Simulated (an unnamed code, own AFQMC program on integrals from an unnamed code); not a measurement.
**ZrN (quartet): quantum Monte Carlo beside coupled cluster at distance Zr1–N2 = 1.576 Å, def2-SVP**

How near does AFQMC come to the top of the ladder for ZrN (quartet)?

Method: def2-SVP, frozen cores; program: unnamed code, Gaussian basis, and an in-house AFQMC program on its integrals; all values are calculated.

To be run: PBE (unrestricted); r2SCAN (unrestricted); PBE0 (unrestricted); B3LYP (unrestricted); wB97M-V (unrestricted); B2PLYP (unrestricted); CCSD(T) on UHF; CCSDT(Q) on UHF; Phaseless AFQMC, CISD trial on UHF; Phaseless AFQMC, single-determinant trial on UHF; Free-projection AFQMC, CISD trial on UHF.

5 further runs of the same task are left out: 1 for a known fault of the program, 4 that didn't finish.

## Step 1: The geometry

The geometry derives from a PBE0/def2-TZVP stationary point (not a proven minimum). One bond is set to the value named and the two fragments are kept rigid. No spin-orbit coupling is included. Elements past krypton take def2 core potentials.

2 atoms, charge 0, spin multiplicity 4.

Atoms are counted from 1 here; the program's logs count them from 0.

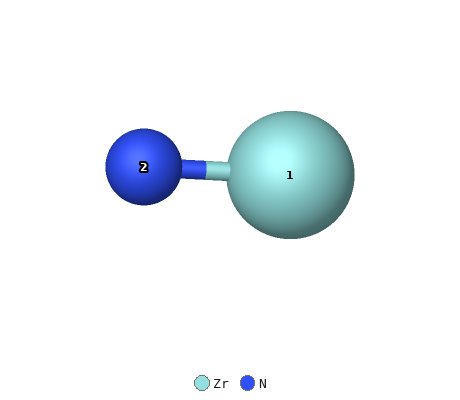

The structure; zirconium light teal, nitrogen blue; atoms are numbered from 1 in the order of the file.

## Step 2: PBE (unrestricted)

Contents of in.yaml:

```yaml
crystal:
  periodic: [false, false, false]
  atoms:
    - {symbol: Zr, position_ang: [0.000000, 0.000000, 0.000000]}
    - {symbol: N, position_ang: [0.000000, 0.000000, 1.576000]}
basis:
  gaussian: {orbitals: def2-SVP}
magnetization: {spin_polarized: true, initial_magnetization: 3}
hamiltonian: {xc: {name: PBE}}
output: {orbitals: {seedname: orbitals}}
```

Started as:

```
$ dft run in.yaml --threads 1 --pin off --events-out ev --progress --plain --max-ram 1382MiB
```

Standard output:

```text
Functional definition: PBE
  name "PBE"
  cite "Perdew, Burke & Ernzerhof, Phys. Rev. Lett. 77, 3865 (1996) doi:10.1103/PhysRevLett.77.3865"
  parent pbe
  parameter kappa = 0.804
  parameter beta = 0.06672455060314922
  exchange = pbe_x(kappa = kappa, mu = beta*pi^2/3)
  correlation = pbe_c(beta = beta)
450 factors; their error is unknown
mean field evaluation 1: about -2752.1418 eV, gradient 4.2e1 eV
mean field evaluation 2: about -2658.6979 eV, gradient 1.1e2 eV
mean field evaluation 4: about -2758.3012 eV, gradient 2.8e1 eV
mean field evaluation 8: about -2761.9590 eV, gradient 4.1e-2 eV
mean field evaluation 16: about -2761.9487 eV, gradient 1.7e0 eV
mean field evaluation 32: about -2760.2771 eV, gradient 9.6e-6 eV
mean field evaluation 64: about -2759.7495 eV, gradient 2.6e0 eV
mean field -2761.94392116 eV, -101.4995669899 hartree, gradient 2.8e-5 eV, S^2 3.752640; 8 other end points of the search recorded, 0 dependent functions left out
reference -2761.94396640 eV, -101.4995686522 hartree; 11, 8 occupied and 34, 37 virtual orbitals, 450 factors
Total energy: -2761.94396640 eV, -101.4995686522 hartree
```

It took 6.5 s on 1 thread of Arm Neoverse V2, shared host.

From the report: ⟨S²⟩ of the determinant 3.753 (pure quartet: 3.75).

## Step 3: r2SCAN (unrestricted)

Edit in.yaml of step 2 so:

```diff
@@ -8,3 +8,2 @@
 magnetization: {spin_polarized: true, initial_magnetization: 3}
-hamiltonian: {xc: {name: PBE}}
-output: {orbitals: {seedname: orbitals}}
+hamiltonian: {xc: {name: r2SCAN}}
```

Launched as before.

Standard output:

```text
Functional definition: r2SCAN
  name "r2SCAN"
  cite "Furness, Kaplan, Ning, Perdew & Sun, J. Phys. Chem. Lett. 11, 8208 (2020) doi:10.1021/acs.jpclett.0c02405"
  cite "Furness, Kaplan, Ning, Perdew & Sun, J. Phys. Chem. Lett. 11, 9248 (2020) doi:10.1021/acs.jpclett.0c03077"
  parent r2scan
  parameter k0 = 0.174
  parameter k1 = 0.065
  parameter a1 = 4.9479
  exchange = r2scan_x(k0 = k0, k1 = k1, a1 = a1)
  correlation = r2scan_c
450 factors; their error is unknown
mean field evaluation 1: about -2756.5066 eV, gradient 3.8e1 eV
mean field evaluation 2: about -2690.7592 eV, gradient 1.0e2 eV
mean field evaluation 4: about -2762.5740 eV, gradient 1.0e1 eV
mean field evaluation 8: about -2763.1089 eV, gradient 9.8e-2 eV
mean field evaluation 16: about -2763.1090 eV, gradient 4.8e-5 eV
mean field evaluation 32: about -2761.3179 eV, gradient 6.6e-2 eV
mean field evaluation 64: about -2761.2765 eV, gradient 1.7e0 eV
mean field evaluation 96: about -2763.1091 eV, gradient 1.5e-5 eV
mean field -2763.10907610 eV, -101.5423856439 hartree, gradient 1.5e-5 eV, S^2 3.755512; 9 other end points of the search recorded, 0 dependent functions left out
reference -2763.10910993 eV, -101.5423868874 hartree; 11, 8 occupied and 34, 37 virtual orbitals, 450 factors
Total energy: -2763.10910993 eV, -101.5423868874 hartree
```

Wall time 15 s (1 thread of Arm Neoverse V2, shared host).

From the report: ⟨S²⟩ of the determinant 3.756 (pure quartet: 3.75).

## Step 4: PBE0 (unrestricted)

Edit in.yaml of step 3 so:

```diff
@@ -8,2 +8,3 @@
 magnetization: {spin_polarized: true, initial_magnetization: 3}
-hamiltonian: {xc: {name: r2SCAN}}
+hamiltonian: {xc: {name: PBE0}}
+output: {orbitals: {seedname: orbitals}}
```

The command is unchanged.

Standard output:

```text
Functional definition: PBE0
  name "PBE0"
  cite "Adamo & Barone, J. Chem. Phys. 110, 6158 (1999) doi:10.1063/1.478522"
  cite "Perdew, Burke & Ernzerhof, Phys. Rev. Lett. 77, 3865 (1996) doi:10.1103/PhysRevLett.77.3865"
  parent pbe
  parameter a = 0.25
  parameter kappa = 0.804
  parameter beta = 0.06672455060314922
  exchange = (1 - a)*pbe_x(kappa = kappa, mu = beta*pi^2/3) + a*exact_x
  correlation = pbe_c(beta = beta)
470 factors; integrals over basis functions are off by at most 1.1e-3 eV
mean field evaluation 1: about -2755.2125 eV, gradient 3.7e1 eV
mean field evaluation 2: about -2725.3087 eV, gradient 8.6e1 eV
mean field evaluation 4: about -2761.0915 eV, gradient 4.1e0 eV
mean field evaluation 8: about -2761.2288 eV, gradient 2.6e-1 eV
mean field evaluation 16: about -2761.2300 eV, gradient 1.7e-4 eV
mean field -2761.23002764 eV, -101.4733318868 hartree, gradient 1.8e-5 eV, S^2 3.754223; 2 other end points of the search recorded, 0 dependent functions left out
reference -2761.23006267 eV, -101.4733331741 hartree; 11, 8 occupied and 34, 37 virtual orbitals, 470 factors
Total energy: -2761.23006267 eV, -101.4733331741 hartree
```

It took 2 s on 1 thread of Arm Neoverse V2, shared host.

From the report: ⟨S²⟩ of the determinant 3.754 (pure quartet: 3.75).

## Step 5: B3LYP (unrestricted)

Edit in.yaml of step 4 so:

```diff
@@ -8,3 +8,2 @@
 magnetization: {spin_polarized: true, initial_magnetization: 3}
-hamiltonian: {xc: {name: PBE0}}
-output: {orbitals: {seedname: orbitals}}
+hamiltonian: {xc: {name: B3LYP}}
```

The command is unchanged.

Standard output:

```text
Functional definition: B3LYP
  name "B3LYP"
  cite "Stephens, Devlin, Chabalowski & Frisch, J. Phys. Chem. 98, 11623 (1994) doi:10.1021/j100096a001"
  cite "Becke, Phys. Rev. A 38, 3098 (1988) doi:10.1103/PhysRevA.38.3098"
  cite "Lee, Yang & Parr, Phys. Rev. B 37, 785 (1988) doi:10.1103/PhysRevB.37.785"
  cite "Vosko, Wilk & Nusair, Can. J. Phys. 58, 1200 (1980) doi:10.1139/p80-159"
  parameter a0 = 0.2
  parameter ax = 0.72
  parameter ac = 0.81
  exchange = (1 - a0 - ax)*slater_x + ax*b88_x + a0*exact_x
  correlation = (1 - ac)*vwn_rpa_c + ac*lyp_c
470 factors; integrals over basis functions are off by at most 1.1e-3 eV
mean field evaluation 1: about -2756.6503 eV, gradient 3.9e1 eV
mean field evaluation 2: about -2699.7180 eV, gradient 1.0e2 eV
mean field evaluation 4: about -2763.2502 eV, gradient 6.8e0 eV
mean field evaluation 8: about -2763.5428 eV, gradient 8.5e-2 eV
mean field evaluation 16: about -2763.5429 eV, gradient 3.9e-5 eV
mean field -2763.54293720 eV, -101.5583297456 hartree, gradient 3.5e-5 eV, S^2 3.752939; 3 other end points of the search recorded, 0 dependent functions left out
reference -2763.54312525 eV, -101.5583366562 hartree; 11, 8 occupied and 34, 37 virtual orbitals, 470 factors
Total energy: -2763.54312525 eV, -101.5583366562 hartree
```

Wall time 2 s (1 thread of Arm Neoverse V2, shared host).

From the report: ⟨S²⟩ of the determinant 3.753 (pure quartet: 3.75).

## Step 6: wB97M-V (unrestricted)

Edit in.yaml of step 5 so:

```diff
@@ -8,2 +8,3 @@
 magnetization: {spin_polarized: true, initial_magnetization: 3}
-hamiltonian: {xc: {name: B3LYP}}
+hamiltonian: {xc: {name: wB97M-V}}
+output: {orbitals: {seedname: orbitals}}
```

Same command.

Standard output:

```text
Functional definition: wB97M-V
  name "wB97M-V"
  cite "Mardirossian & Head-Gordon, J. Chem. Phys. 144, 214110 (2016) doi:10.1063/1.4952647"
  cite "Becke, J. Chem. Phys. 107, 8554 (1997) doi:10.1063/1.475007"
  cite "Vydrov & Van Voorhis, J. Chem. Phys. 133, 244103 (2010) doi:10.1063/1.3521275"
  # Of w^i u^j: cxij and so on, Table III.
  parameter omega = 0.3/bohr
  parameter cx = 0.15
  parameter cx01 = 1.007
  parameter cx10 = 0.259
  parameter css00 = 0.443
  parameter css04 = -1.437
  parameter css10 = -4.535
  parameter css20 = -3.390
  parameter css43 = 4.278
  parameter cos00 = 1.000
  parameter cos10 = 1.358
  parameter cos20 = 2.924
  parameter cos21 = -8.812
  parameter cos60 = -1.390
  parameter cos61 = 9.142
  parameter b = 6.0
  parameter c = 0.01
  gx(w, u) = 1 - cx + cx01*u + cx10*w
  gss(w, u) = css00 + css04*u^4 + css10*w + css20*w^2 + css43*w^4*u^3
  gos(w, u) = cos00 + cos10*w + (cos20 + cos21*u)*w^2 + (cos60 + cos61*u)*w^6
  exchange = spin_sum(e_x_unif_sr(omega)*gx(b97_w, b97_u_x)) + cx*exact_x_sr(omega) + exact_x_lr(omega)
  correlation = spin_sum(e_c_pw_mod_same_spin*gss(b97_w, b97_u_same))
      + integral(e_c_pw_mod_opposite_spin*gos(b97_w_opposite, b97_u_opposite)) + vv10(b, c)
470 factors; integrals over basis functions are off by at most 1.1e-3 eV
118 factors; integrals over basis functions are off by at most 6.9e-5 eV
mean field evaluation 1: about -2754.7065 eV, gradient 3.5e1 eV
mean field evaluation 2: about -2746.8219 eV, gradient 5.5e1 eV
mean field evaluation 4: about -2760.1110 eV, gradient 1.2e0 eV
mean field evaluation 8: about -2760.1621 eV, gradient 9.1e-2 eV
mean field evaluation 16: about -2760.1625 eV, gradient 6.2e-4 eV
mean field evaluation 32: about -2760.1625 eV, gradient 2.5e-5 eV
mean field -2760.16254092 eV, -101.4341024733 hartree, gradient 2.5e-5 eV, S^2 3.753399; 3 other end points of the search recorded, 0 dependent functions left out
reference -2760.16258080 eV, -101.4341039389 hartree; 11, 8 occupied and 34, 37 virtual orbitals, 470 factors
Total energy: -2760.16258080 eV, -101.4341039389 hartree
```

Wall time 12 s (1 thread of Arm Neoverse V2, shared host); peak memory 0.25 GiB.

From the report: ⟨S²⟩ of the determinant 3.753 (pure quartet: 3.75).

## Step 7: B2PLYP (unrestricted)

Edit in.yaml of step 6 so:

```diff
@@ -8,3 +8,3 @@
 magnetization: {spin_polarized: true, initial_magnetization: 3}
-hamiltonian: {xc: {name: wB97M-V}}
-output: {orbitals: {seedname: orbitals}}
+hamiltonian: {xc: {name: B2PLYP}}
+correlation: {electrons: outside_noble_gas}
```

The command is unchanged.

Standard output:

```text
Functional definition: B2PLYP
  name "B2PLYP"
  cite "Grimme, J. Chem. Phys. 124, 034108 (2006) doi:10.1063/1.2148954"
  cite "Becke, Phys. Rev. A 38, 3098 (1988) doi:10.1103/PhysRevA.38.3098"
  cite "Lee, Yang & Parr, Phys. Rev. B 37, 785 (1988) doi:10.1103/PhysRevB.37.785"
  parameter a = 0.53
  parameter c = 0.27
  exchange = (1 - a)*b88_x + a*exact_x
  correlation = (1 - c)*lyp_c + c*(mp2_os + mp2_ss)
470 factors; integrals over basis functions are off by at most 1.1e-3 eV
mean field evaluation 1: about -2750.3482 eV, gradient 3.3e1 eV
mean field evaluation 2: about -2750.4898 eV, gradient 3.3e1 eV
mean field evaluation 4: about -2755.1653 eV, gradient 5.1e0 eV
mean field evaluation 8: about -2755.3499 eV, gradient 5.6e-1 eV
mean field evaluation 16: about -2755.3587 eV, gradient 1.9e-3 eV
mean field evaluation 32: about -2754.7582 eV, gradient 4.5e0 eV
mean field -2755.35871901 eV, -101.2575652743 hartree, gradient 2.4e-6 eV, S^2 3.756318; 4 other end points of the search recorded, 0 dependent functions left out
5 core orbitals not correlated: weight in the atoms' cores, before any rotation towards them, 0.942 or more for the frozen orbitals, at most 0.040 for the correlated occupied ones
reference -2755.35883764 eV, -101.2575696340 hartree; 6, 3 occupied and 34, 37 virtual orbitals, 470 factors
second order -7.18064243 eV of doubles, -0.00000000 eV of singles
Total energy: -2757.29761110 eV, -101.3288182444 hartree
```

Run time: 3.5 s. Hardware: 1 thread of Arm Neoverse V2, shared host.

From the report: ⟨S²⟩ of the determinant 3.756 (pure quartet: 3.75).

## Step 8: CCSD(T) on UHF

Edit in.yaml of step 7 so:

```diff
@@ -8,3 +8,2 @@
 magnetization: {spin_polarized: true, initial_magnetization: 3}
-hamiltonian: {xc: {name: B2PLYP}}
-correlation: {electrons: outside_noble_gas}
+correlation: {method: ccsd_t, electrons: outside_noble_gas, hamiltonian_folder: ham}
```

The command is unchanged.

Standard output:

```text
Functional definition: HF
  name "HF"
  cite "Fock, Z. Phys. 61, 126 (1930) doi:10.1007/BF01340294"
  parent pbe
  exchange = exact_x
  correlation = 0
470 factors; integrals over basis functions are off by at most 1.1e-3 eV
mean field evaluation 1: about -2738.1502 eV, gradient 2.7e1 eV
mean field evaluation 2: about -2738.1603 eV, gradient 2.7e1 eV
mean field evaluation 4: about -2741.6455 eV, gradient 2.5e0 eV
mean field evaluation 8: about -2741.7915 eV, gradient 1.9e-1 eV
mean field evaluation 16: about -2738.1499 eV, gradient 2.7e1 eV
mean field evaluation 32: about -2740.8639 eV, gradient 2.4e-5 eV
mean field evaluation 64: about -2741.2999 eV, gradient 2.2e0 eV
mean field evaluation 96: about -2741.4666 eV, gradient 6.8e0 eV
mean field evaluation 128: about -2740.4475 eV, gradient 3.1e-3 eV
mean field evaluation 160: about -2740.8639 eV, gradient 2.5e-2 eV
mean field evaluation 192: about -2739.2862 eV, gradient 6.5e-1 eV
mean field evaluation 224: about -2741.5030 eV, gradient 5.3e0 eV
mean field evaluation 256: about -2740.4475 eV, gradient 5.8e-4 eV
mean field evaluation 288: about -2737.5229 eV, gradient 1.4e1 eV
mean field evaluation 320: about -2738.6894 eV, gradient 6.5e-2 eV
mean field evaluation 352: about -2739.0220 eV, gradient 2.1e-3 eV
mean field evaluation 384: about -2739.6518 eV, gradient 9.7e-1 eV
mean field evaluation 416: about -2738.5075 eV, gradient 9.4e0 eV
mean field evaluation 448: about -2738.6828 eV, gradient 4.3e0 eV
mean field evaluation 480: about -2737.1803 eV, gradient 1.1e1 eV
mean field evaluation 512: about -2741.7938 eV, gradient 1.9e-1 eV
mean field evaluation 544: about -2740.4392 eV, gradient 3.2e-1 eV
mean field evaluation 576: about -2738.6006 eV, gradient 2.2e1 eV
mean field evaluation 608: about -2740.8606 eV, gradient 2.0e-4 eV
mean field evaluation 640: about -2737.8535 eV, gradient 2.3e0 eV
mean field evaluation 672: about -2737.1284 eV, gradient 8.2e-1 eV
mean field evaluation 704: about -2737.0901 eV, gradient 3.4e-1 eV
mean field evaluation 736: about -2736.8958 eV, gradient 1.7e0 eV
mean field evaluation 768: about -2739.6826 eV, gradient 8.2e-1 eV
mean field evaluation 800: about -2739.5329 eV, gradient 2.7e0 eV
mean field evaluation 832: about -2739.6725 eV, gradient 3.3e-4 eV
mean field evaluation 864: about -2739.0221 eV, gradient 1.1e-2 eV
mean field evaluation 896: about -2741.7904 eV, gradient 2.1e-1 eV
mean field evaluation 928: about -2740.4101 eV, gradient 1.0e0 eV
mean field evaluation 960: about -2740.8606 eV, gradient 1.2e-3 eV
mean field evaluation 992: about -2739.6426 eV, gradient 1.1e-4 eV
mean field -2741.79236057 eV, -100.7590107973 hartree, gradient 2.5e-6 eV, S^2 3.764194; 24 other end points of the search recorded, 0 dependent functions left out
determinant -2741.79236057 eV, -100.7590107973 hartree, with singles and doubles -2747.41811824 eV, -100.9657535785 hartree
determinant -2740.86393246 eV, -100.7248916934 hartree, with singles and doubles -2746.40952433 eV, -100.9286884357 hartree
determinant -2740.86057999 eV, -100.7247684926 hartree, with singles and doubles -2746.40541179 eV, -100.9285373029 hartree
determinant -2740.44754422 eV, -100.7095897079 hartree, with singles and doubles -2746.03260527 eV, -100.9148369159 hartree
determinant -2739.83577045 eV, -100.6871074368 hartree, with singles and doubles -2745.62473611 eV, -100.8998480008 hartree
determinant -2739.67245959 eV, -100.6811058731 hartree, with singles and doubles -2745.29103901 eV, -100.8875848584 hartree
determinant -2739.64261341 eV, -100.6800090464 hartree, with singles and doubles -2745.26226044 eV, -100.8865272657 hartree
determinant -2739.58098060 eV, -100.6777440824 hartree, with singles and doubles -2745.09663283 eV, -100.8804405632 hartree
determinant -2739.38023051 eV, -100.6703666525 hartree, with singles and doubles -2744.93404328 eV, -100.8744655073 hartree
determinant -2739.30658707 eV, -100.6676603060 hartree, with singles and doubles -2744.83073399 eV, -100.8706689610 hartree
determinant -2739.02204904 eV, -100.6572037262 hartree, with singles and doubles -2744.71317475 eV, -100.8663487388 hartree
determinant -2738.82631037 eV, -100.6500104630 hartree, with singles and doubles -2744.38620634 eV, -100.8543328714 hartree
determinant -2738.68964257 eV, -100.6449880138 hartree, with singles and doubles -2744.19708135 eV, -100.8473826560 hartree
determinant -2738.65520058 eV, -100.6437222942 hartree, with singles and doubles -2744.22333127 eV, -100.8483473227 hartree
5 core orbitals not correlated: weight in the atoms' cores, before any rotation towards them, 0.928 or more for the frozen orbitals, at most 0.051 for the correlated occupied ones
reference -2741.79236057 eV, -100.7590107973 hartree; 6, 3 occupied and 34, 37 virtual orbitals, 470 factors
second order -5.44813311 eV of doubles, -0.00000000 eV of singles
cycle   1  -5.62605551 eV  change   -3.0e-4 eV  update   9.0e-4
cycle   2  -5.62622659 eV  change   -1.7e-4 eV  update   5.6e-4
cycle   3  -5.62622623 eV  change    3.7e-7 eV  update   3.2e-4
cycle   4  -5.62628742 eV  change   -6.1e-5 eV  update   1.1e-4
cycle   5  -5.62642611 eV  change   -1.4e-4 eV  update   3.6e-5
cycle   6  -5.62643728 eV  change   -1.1e-5 eV  update   2.0e-5
cycle   7  -5.62642531 eV  change    1.2e-5 eV  update   1.1e-5
cycle   8  -5.62641610 eV  change    9.2e-6 eV  update   3.8e-6
perturbative correction -0.26527579 eV, -0.0097487054 hartree
Total energy: -2747.68405246 eV, -100.9755264806 hartree
```

Wall time 7 s (1 thread of Arm Neoverse V2, shared host).

From the report: ⟨S²⟩ of the determinant 3.764 (pure quartet: 3.75); correlation -5.8917 eV; T1 0.028; largest double amplitude 0.05.

This run also writes the integrals to the folder ham.

(Continued in part 2 of 2.)
